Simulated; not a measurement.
## C₂H₆SeZn: molecular dynamics

C₂H₆SeZn, SMILES [CH3][Zn][Se]C, computed with UKS revPBE-d4/6-31G*.

The geometry comes from this level: PBE0-D4/def2-TZVP. Figures and captions count atoms from 1; the log counts them from 0 in places.

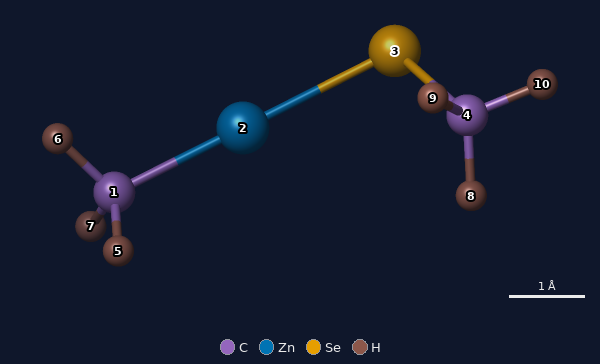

Fig. 1: The input geometry (ball-and-stick view, seen at a tilt; atoms are numbered from 1 in the order of the input). Sticks mark near contacts. Bond lengths as drawn: C–H 1.09 Å, C–Se 1.97 Å, C–Zn 1.94 Å and Se–Zn 2.30 Å.

## Results in brief

```json
{"quantity": "outcome", "value": "finished"}
{"quantity": "mean temperature over the second half", "value": "265 K"}
{"quantity": "trajectory", "value": "20 steps, 20 fs"}
{"quantity": "ensemble", "value": "nvt_nose_hoover"}
{"quantity": "temperature in the input", "value": "500 K"}
{"quantity": "time step", "value": "1 fs"}
{"quantity": "potential energy (last step)", "value": "−115916.3607 eV"}
{"quantity": "mean-field energy (last step)", "value": "−115915.8399 eV"}
{"quantity": "dispersion energy (last step)", "value": "−0.5207 eV"}
{"quantity": "SCF solution under orbital rotations (last step)", "value": "stable"}
{"quantity": "largest force (length of the vector) (last step)", "value": "2.120 eV/Å"}
{"quantity": "dipole moment (last step)", "value": "2.01 D"}
{"quantity": "hardware", "value": "4 threads of INTEL XEON PLATINUM @ 2.30GHz, 23 GiB of memory available, shared host"}
{"quantity": "wall time", "value": "26 s (CPU time 95 s)"}
{"quantity": "peak memory", "value": "0.24 GiB"}
```

## Notes

So short a trajectory is not equilibrated. The mean temperature stays far from the 500 K of the thermostat over the second half: the run isn't equilibrated.

## The input
```yaml
crystal:
  periodic: [false, false, false]
  atoms:
    - {symbol: C, position_ang: [-1.475505, 1.959590, 0.531821]}
    - {symbol: Zn, position_ang: [0.094920, 0.961741, -0.015866]}
    - {symbol: Se, position_ang: [1.962497, -0.205958, -0.668806]}
    - {symbol: C, position_ang: [1.271647, -2.037251, -0.463335]}
    - {symbol: H, position_ang: [-2.322129, 1.285764, 0.682248]}
    - {symbol: H, position_ang: [-1.288598, 2.489730, 1.467978]}
    - {symbol: H, position_ang: [-1.751625, 2.690466, -0.231168]}
    - {symbol: H, position_ang: [0.419997, -2.207505, -1.117724]}
    - {symbol: H, position_ang: [1.003722, -2.237877, 0.571309]}
    - {symbol: H, position_ang: [2.085083, -2.698700, -0.756455]}
basis:
  gaussian: {orbitals: "6-31G*"}
magnetization: {spin_polarized: true, initial_magnetization: 0}
hamiltonian: {xc: {name: revPBE}, dispersion: d4}
md: {timestep: 1 fs, n_steps: 20, ensemble: nvt_nose_hoover, temperature: 500, initial_velocities: maxwell_boltzmann, seed: 483}
```

Run as:
```bash
dft run in.yaml --threads 4 --pin off --events-out ev --progress --plain --max-ram 10444MiB
```

## Output
```
Functional definition: revPBE
  name "revPBE"
  cite "Zhang & Yang, Phys. Rev. Lett. 80, 890 (1998) doi:10.1103/PhysRevLett.80.890"
  cite "Perdew, Burke & Ernzerhof, Phys. Rev. Lett. 77, 3865 (1996) doi:10.1103/PhysRevLett.77.3865"
  parameter kappa = 1.245
  parameter beta = 0.06672455060314922
  exchange = pbe_x(kappa = kappa, mu = beta*pi^2/3)
  correlation = pbe_c(beta = beta)
1356 factors; their error is unknown
mean field evaluation 1: about -115902.5127 eV, gradient 5.9e1 eV
mean field evaluation 2: about -115873.0702 eV, gradient 9.9e1 eV
mean field evaluation 4: about -115915.9441 eV, gradient 5.4e0 eV
mean field evaluation 8: about -115916.0995 eV, gradient 1.7e-1 eV
mean field evaluation 16: about -115916.0268 eV, gradient 2.3e-4 eV
mean field -115916.02681890 eV, -4259.8354148896 hartree, gradient 1.3e-5 eV, S^2 0.000000; 0 other end points of the search recorded, 0 dependent functions left out
the calculation of the forces begins
reference -115916.02686737 eV, -4259.8354166708 hartree; 41, 41 occupied and 72, 72 virtual orbitals, 1356 factors
md step     0: t =     0.00 fs  T =   500.0 K  F+E_penalty+E_count = -115916.55722900 eV  E_kin = 0.517040 eV  conserved = -115916.04018900 eV  (30 SCF iters)
these checks for a lower state are left out or cut short: starts, cluster_reference, orbital_swaps, neighbouring_geometries, increment
1356 factors; their error is unknown
mean field -115915.95042286 eV, -4259.8326073868 hartree, gradient 1.7e-5 eV, S^2 0.000000; 0 other end points of the search recorded, 0 dependent functions left out
[... from here on the field's lines of each further geometry are left out, up to the last ...]
md step     1: t =     1.00 fs  T =   431.6 K  F+E_penalty+E_count = -115916.48052985 eV  E_kin = 0.446305 eV  conserved = -115916.03422616 eV  (30 SCF iters, 3 dispersion substeps)
md step     2: t =     2.00 fs  T =   345.8 K  F+E_penalty+E_count = -115916.38544272 eV  E_kin = 0.357576 eV  conserved = -115916.02788053 eV  (30 SCF iters, 3 dispersion substeps)
md step     3: t =     3.00 fs  T =   319.0 K  F+E_penalty+E_count = -115916.36079354 eV  E_kin = 0.329903 eV  conserved = -115916.03093497 eV  (30 SCF iters, 3 dispersion substeps)
md step     4: t =     4.00 fs  T =   320.0 K  F+E_penalty+E_count = -115916.36723225 eV  E_kin = 0.330931 eV  conserved = -115916.03639888 eV  (31 SCF iters, 3 dispersion substeps)
md step     5: t =     5.00 fs  T =   280.8 K  F+E_penalty+E_count = -115916.32582140 eV  E_kin = 0.290385 eV  conserved = -115916.03560736 eV  (31 SCF iters, 3 dispersion substeps)
md step     6: t =     6.00 fs  T =   204.3 K  F+E_penalty+E_count = -115916.24202900 eV  E_kin = 0.211259 eV  conserved = -115916.03102153 eV  (31 SCF iters, 3 dispersion substeps)
md step     7: t =     7.00 fs  T =   149.4 K  F+E_penalty+E_count = -115916.18183916 eV  E_kin = 0.154528 eV  conserved = -115916.02764228 eV  (31 SCF iters, 3 dispersion substeps)
md step     8: t =     8.00 fs  T =   164.0 K  F+E_penalty+E_count = -115916.19705792 eV  E_kin = 0.169619 eV  conserved = -115916.02786448 eV  (31 SCF iters, 3 dispersion substeps)
md step     9: t =     9.00 fs  T =   244.2 K  F+E_penalty+E_count = -115916.28389352 eV  E_kin = 0.252503 eV  conserved = -115916.03196697 eV  (31 SCF iters, 3 dispersion substeps)
md step    10: t =    10.00 fs  T =   331.0 K  F+E_penalty+E_count = -115916.37904545 eV  E_kin = 0.342316 eV  conserved = -115916.03754934 eV  (31 SCF iters, 3 dispersion substeps)
md step    11: t =    11.00 fs  T =   351.3 K  F+E_penalty+E_count = -115916.40107313 eV  E_kin = 0.363320 eV  conserved = -115916.03888614 eV  (31 SCF iters, 3 dispersion substeps)
md step    12: t =    12.00 fs  T =   294.3 K  F+E_penalty+E_count = -115916.33568592 eV  E_kin = 0.304280 eV  conserved = -115916.03285553 eV  (32 SCF iters, 3 dispersion substeps)
md step    13: t =    13.00 fs  T =   237.5 K  F+E_penalty+E_count = -115916.27138858 eV  E_kin = 0.245551 eV  conserved = -115916.02756987 eV  (31 SCF iters, 3 dispersion substeps)
md step    14: t =    14.00 fs  T =   244.3 K  F+E_penalty+E_count = -115916.28199833 eV  E_kin = 0.252652 eV  conserved = -115916.03136254 eV  (32 SCF iters, 3 dispersion substeps)
md step    15: t =    15.00 fs  T =   273.3 K  F+E_penalty+E_count = -115916.31689923 eV  E_kin = 0.282627 eV  conserved = -115916.03662014 eV  (32 SCF iters, 3 dispersion substeps)
md step    16: t =    16.00 fs  T =   257.9 K  F+E_penalty+E_count = -115916.29939303 eV  E_kin = 0.266659 eV  conserved = -115916.03544819 eV  (32 SCF iters, 3 dispersion substeps)
md step    17: t =    17.00 fs  T =   206.1 K  F+E_penalty+E_count = -115916.24082812 eV  E_kin = 0.213161 eV  conserved = -115916.03072471 eV  (32 SCF iters, 3 dispersion substeps)
md step    18: t =    18.00 fs  T =   179.1 K  F+E_penalty+E_count = -115916.20941187 eV  E_kin = 0.185233 eV  conserved = -115916.02754576 eV  (32 SCF iters, 3 dispersion substeps)
md step    19: t =    19.00 fs  T =   221.3 K  F+E_penalty+E_count = -115916.25344339 eV  E_kin = 0.228862 eV  conserved = -115916.02829730 eV  (32 SCF iters, 3 dispersion substeps)
the calculation of the forces begins
reference -115915.83994886 eV, -4259.8285475424 hartree; 41, 41 occupied and 72, 72 virtual orbitals, 1356 factors
1356 factors; their error is unknown
mean field evaluation 192: about -115915.8399 eV, gradient 4.2e-2 eV
mean field -115915.83990019 eV, -4259.8285457537 hartree, gradient 1.7e-5 eV, S^2 0.000000; 1 other end points of the search recorded, 0 dependent functions left out
the calculation of the forces begins
reference -115915.83994886 eV, -4259.8285475424 hartree; 41, 41 occupied and 72, 72 virtual orbitals, 1356 factors
md step    20: t =    20.00 fs  T =   321.0 K  F+E_penalty+E_count = -115916.36061605 eV  E_kin = 0.331966 eV  conserved = -115916.03287029 eV  (32 SCF iters, 3 dispersion substeps)
```

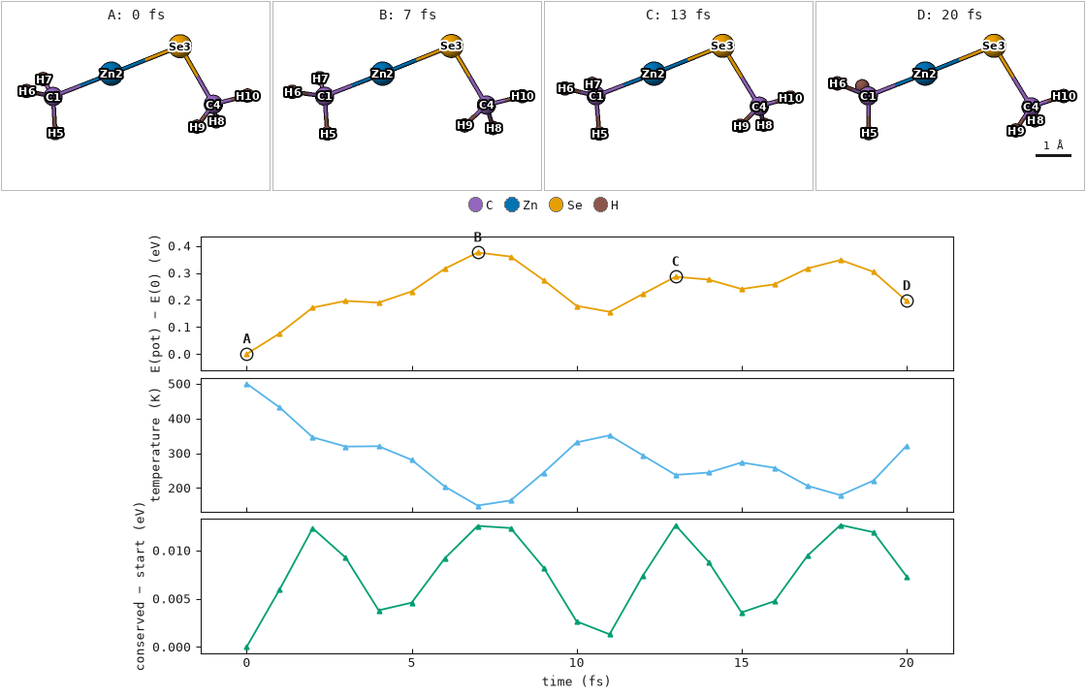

Fig. 2: Frames of the molecular dynamics (ball-and-stick, seen at an oblique angle) above the curves, on which the letters mark them. The trajectory kept here has 21 frames over 20 fs. The temperature starts at 500 K, ranges from 149 to 500 K and averages 265 K over the second half. The potential energy ends 0.197 eV above its first value. The conserved quantity stays within 0.013 eV. After an unweighted best fit of the last frame on the first, the root-mean-square displacement is 0.16 Å, and H6 has moved furthest (0.26 Å).

```
Total energy: -115916.36066472 eV, -4259.8476834974 hartree
Atom 0 at    -1.430241     1.945026     0.553392 Å, force    -0.842814     1.537496    -1.191788 eV/Å
Atom 1 at     0.082837     0.976181    -0.019823 Å, force     0.560442    -0.322622    -0.045066 eV/Å
Atom 2 at     1.967093    -0.193217    -0.663517 Å, force    -0.482387    -0.744661     0.229818 eV/Å
Atom 3 at     1.258875    -2.161434    -0.486082 Å, force     0.843529     0.649118    -0.455810 eV/Å
Atom 4 at    -2.230772     1.264056     0.856439 Å, force    -0.188464    -0.203772     0.531134 eV/Å
Atom 5 at    -1.256174     2.742447     1.333089 Å, force    -0.131152    -0.714102    -0.433678 eV/Å
Atom 6 at    -1.929977     2.486860    -0.350228 Å, force     0.831323    -0.527181     1.094918 eV/Å
Atom 7 at     0.450775    -2.271998    -1.249665 Å, force     0.571136    -0.295356     0.551351 eV/Å
Atom 8 at     0.971807    -2.399545     0.540725 Å, force    -0.494416     0.267940     0.165779 eV/Å
Atom 9 at     2.177258    -2.781492    -0.657884 Å, force    -0.667197     0.353140    -0.446657 eV/Å
Dipole moment:    -0.384928    -0.121393     0.106682 e Å
```

## Trajectory as extended XYZ (Å, eV, eV/Å), 10 of the 21 frames kept, from step=0 to step=20
```
10
Properties=species:S:1:pos:R:3:forces:R:3 step=0 time_fs=0.0 energy=-115916.55723 temperature=500.0
C    -1.4755    1.9596    0.5318    0.7727  -0.4796  -0.2654
Zn    0.0949    0.9617   -0.0159   -0.1667   0.0616   0.0574
Se    1.9625   -0.2060   -0.6688    0.1064   0.6430  -0.0262
C     1.2716   -2.0373   -0.4633   -0.0837  -0.0451   0.0279
H    -2.3221    1.2858    0.6822   -0.3368  -0.1907   0.0684
H    -1.2886    2.4897    1.4680    0.0099   0.2076   0.3342
H    -1.7516    2.6905   -0.2312   -0.1465   0.2753  -0.2413
H     0.4200   -2.2075   -1.1177   -0.3154  -0.1009  -0.2319
H     1.0037   -2.2379    0.5713   -0.1062  -0.1115   0.3736
H     2.0851   -2.6987   -0.7565    0.2663  -0.2598  -0.0967
10
Properties=species:S:1:pos:R:3:forces:R:3 step=2 time_fs=2.0 energy=-115916.38544 temperature=345.8
C    -1.4708    1.9666    0.5362    0.5173  -2.5837   0.5898
Zn    0.0932    0.9633   -0.0170   -0.0728   0.0263   0.2021
Se    1.9636   -0.2045   -0.6676   -0.0591   0.4142  -0.2106
C     1.2742   -2.0524   -0.4721   -0.4857   0.6891   1.1132
H    -2.3125    1.2562    0.7276    0.1806   0.3094  -0.2914
H    -1.3442    2.5064    1.4492    0.3269   0.6956   0.9980
H    -1.7109    2.6279   -0.2363   -0.8041   1.4141  -1.5392
H     0.4343   -2.2982   -1.0823   -1.0369   0.1448  -0.8791
H     0.9623   -2.1816    0.5771    0.3694  -0.3527  -0.0606
H     2.0577   -2.7027   -0.7856    1.0644  -0.7571   0.0778
10
Properties=species:S:1:pos:R:3:forces:R:3 step=4 time_fs=4.0 energy=-115916.36723 temperature=320.0
C    -1.4644    1.9661    0.5422    0.0558  -1.4406   0.3852
Zn    0.0914    0.9648   -0.0181    0.0467   0.0052   0.3137
Se    1.9647   -0.2029   -0.6665   -0.1879   0.2150  -0.3539
C     1.2751   -2.0656   -0.4776   -0.9154   0.1093   0.6389
H    -2.2969    1.2376    0.7623    0.3029   0.4990  -0.5058
H    -1.3880    2.5474    1.4645    0.3649   0.3114   0.1544
H    -1.6984    2.6133   -0.2931   -0.6067   0.4764  -0.3804
H     0.4131   -2.3826   -1.0775   -0.2834   0.6222  -0.4319
H     0.9347   -2.1388    0.5810    0.6805  -0.5724  -0.3750
H     2.0674   -2.7328   -0.8108    0.5425  -0.2255   0.5548
10
Properties=species:S:1:pos:R:3:forces:R:3 step=7 time_fs=7.0 energy=-115916.18184 temperature=149.4
C    -1.4546    1.9590    0.5528   -0.0465   1.2524  -0.5145
Zn    0.0887    0.9672   -0.0194    0.2294  -0.0043   0.3770
Se    1.9661   -0.2003   -0.6652   -0.3268  -0.0656  -0.4455
C     1.2712   -2.0858   -0.4833   -0.6507  -0.8875  -0.7844
H    -2.2579    1.2409    0.7793   -0.3327   0.0017  -0.3565
H    -1.4273    2.6222    1.4849    0.4003  -0.5442  -1.1188
H    -1.7177    2.6115   -0.3846   -0.0623  -0.8697   1.5880
H     0.3732   -2.4595   -1.0938    0.8779   1.1069   0.2717
H     0.9404   -2.1170    0.5639    0.5087  -0.7123   0.0760
H     2.1086   -2.7840   -0.8048   -0.5973   0.7227   0.9071
10
Properties=species:S:1:pos:R:3:forces:R:3 step=9 time_fs=9.0 energy=-115916.28389 temperature=244.2
C    -1.4483    1.9580    0.5582    0.0539   1.2963  -0.8319
Zn    0.0872    0.9687   -0.0199    0.3307  -0.0316   0.3780
Se    1.9669   -0.1986   -0.6645   -0.4031  -0.2531  -0.4277
C     1.2658   -2.1023   -0.4895   -0.1339  -0.4081  -0.6769
H    -2.2433    1.2468    0.7724   -0.6073  -0.3107  -0.1107
H    -1.4346    2.6512    1.4523    0.4254  -0.4821  -0.7778
H    -1.7365    2.5757   -0.3804    0.0023  -0.6480   1.3201
H     0.3819   -2.4607   -1.0957    0.6100   0.8908   0.0886
H     0.9699   -2.1358    0.5528    0.1646  -0.6116   0.5045
H     2.1143   -2.7892   -0.7594   -0.4427   0.5581   0.5339
10
Properties=species:S:1:pos:R:3:forces:R:3 step=11 time_fs=11.0 energy=-115916.40107 temperature=351.3
C    -1.4419    1.9607    0.5610   -0.0737  -0.5015  -0.6172
Zn    0.0858    0.9702   -0.0202    0.4040  -0.0776   0.3581
Se    1.9675   -0.1970   -0.6641   -0.4629  -0.4313  -0.3570
C     1.2600   -2.1200   -0.4976    0.4127   0.8403   0.7930
H    -2.2501    1.2422    0.7611   -0.2277  -0.1139   0.0910
H    -1.4258    2.6633    1.3920    0.4118   0.1721   0.3809
H    -1.7562    2.5169   -0.3288   -0.2934   0.3324  -0.2345
H     0.4119   -2.4287   -1.0955   -0.4186   0.3048  -0.5839
H     1.0059   -2.1776    0.5593   -0.1416  -0.3726   0.3097
H     2.1049   -2.7744   -0.6943    0.3894  -0.1526  -0.1400
10
Properties=species:S:1:pos:R:3:forces:R:3 step=13 time_fs=13.0 energy=-115916.27139 temperature=237.5
C    -1.4357    1.9618    0.5619   -0.2200  -2.1468  -0.0312
Zn    0.0846    0.9717   -0.0204    0.4576  -0.1242   0.2993
Se    1.9678   -0.1956   -0.6639   -0.4960  -0.5734  -0.2432
C     1.2555   -2.1351   -0.5032    0.7844   1.5477   2.1165
H    -2.2652    1.2336    0.7534    0.3164   0.2403   0.2956
H    -1.4013    2.6816    1.3454    0.3528   0.6228   1.1608
H    -1.7876    2.4708   -0.2867   -0.6731   1.2076  -1.7484
H     0.4271   -2.3846   -1.1169   -0.9311  -0.1334  -0.9009
H     1.0364   -2.2336    0.5767   -0.4287  -0.0631  -0.2585
H     2.1095   -2.7648   -0.6341    0.8377  -0.5776  -0.6901
10
Properties=species:S:1:pos:R:3:forces:R:3 step=16 time_fs=16.0 energy=-115916.29939 temperature=257.9
C    -1.4285    1.9528    0.5624   -1.1109   0.2722  -0.8468
Zn    0.0834    0.9738   -0.0202    0.5427  -0.1979   0.1362
Se    1.9679   -0.1941   -0.6637   -0.5041  -0.6973  -0.0309
C     1.2533   -2.1494   -0.4998    0.7312   0.5918   0.9993
H    -2.2648    1.2380    0.7653    0.3540   0.2301   0.5641
H    -1.3415    2.7410    1.3450    0.0638  -0.5897  -0.0703
H    -1.8723    2.4752   -0.3266    0.3920   0.0709   0.1861
H     0.4013   -2.3265   -1.1993    0.6848  -0.1465   0.4620
H     1.0489   -2.3193    0.5820   -0.7301   0.2737  -0.4751
H     2.1630   -2.7832   -0.5949   -0.4234   0.1928  -0.9248
10
Properties=species:S:1:pos:R:3:forces:R:3 step=18 time_fs=18.0 energy=-115916.20941 temperature=179.1
C    -1.4276    1.9463    0.5598   -1.1133   1.7420  -1.2384
Zn    0.0829    0.9751   -0.0200    0.5765  -0.2540   0.0279
Se    1.9676   -0.1935   -0.6636   -0.4977  -0.7374   0.1096
C     1.2548   -2.1560   -0.4928    0.7881   0.3210  -0.1601
H    -2.2473    1.2522    0.7988   -0.0400  -0.0757   0.6390
H    -1.2966    2.7616    1.3509   -0.1294  -1.0947  -0.6710
H    -1.9184    2.4906   -0.3601    0.9450  -0.5405   1.2051
H     0.4051   -2.2952   -1.2419    1.1605  -0.2130   0.9712
H     1.0239   -2.3653    0.5637   -0.7222   0.3122  -0.1164
H     2.1876   -2.7920   -0.6119   -0.9674   0.5398  -0.7669
10
Properties=species:S:1:pos:R:3:forces:R:3 step=20 time_fs=20.0 energy=-115916.36062 temperature=321.0
C    -1.4302    1.9450    0.5534   -0.8428   1.5375  -1.1918
Zn    0.0828    0.9762   -0.0198    0.5604  -0.3226  -0.0451
Se    1.9671   -0.1932   -0.6635   -0.4824  -0.7447   0.2298
C     1.2589   -2.1614   -0.4861    0.8435   0.6491  -0.4558
H    -2.2308    1.2641    0.8564   -0.1885  -0.2038   0.5311
H    -1.2562    2.7424    1.3331   -0.1312  -0.7141  -0.4337
H    -1.9300    2.4869   -0.3502    0.8313  -0.5272   1.0949
H     0.4508   -2.2720   -1.2497    0.5711  -0.2954   0.5514
H     0.9718   -2.3995    0.5407   -0.4944   0.2679   0.1658
H     2.1773   -2.7815   -0.6579   -0.6672   0.3531  -0.4467
```

Hardware: 4 threads of Intel Xeon Platinum 8581C. The machine was shared with other jobs. The program was a development build.
